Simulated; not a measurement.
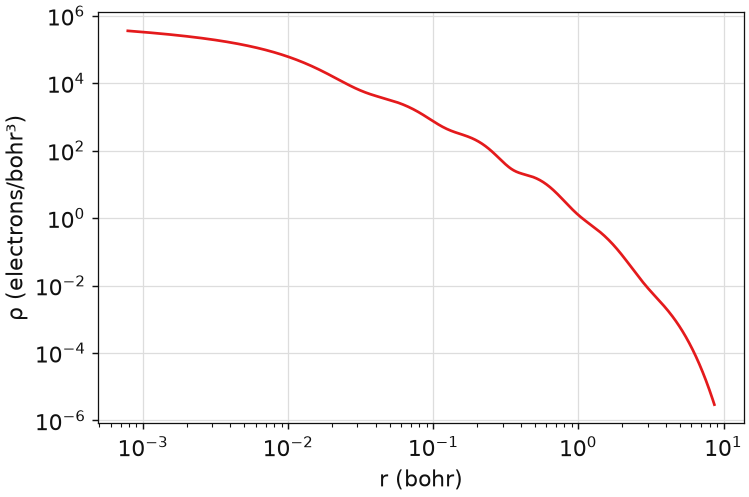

Gd⁺ (Z = 64, 63 electrons) in the configuration [Xe] 4f7 5d1 6s1. Level of theory: scalar-relativistic Kohn-Sham, PBE, spin-unpolarised, spherical densities, point nucleus. Computed with the in-house radial solver.

The plot shows the electron density ρ(r) on a logarithmic scale.

What does the plot show?

Answer. The density falls from 360000 electrons/bohr³ at the inner end (r = 0.00079 bohr) to 0.001 at r = 4.59 bohr, a common measure of the size of an atom or ion. The steps in the slope mark the shells; the radial density has its minima at 0.029, 0.12 and 0.37 bohr.

The run behind this took 0.23 s of wall time on one thread (processor not recorded).
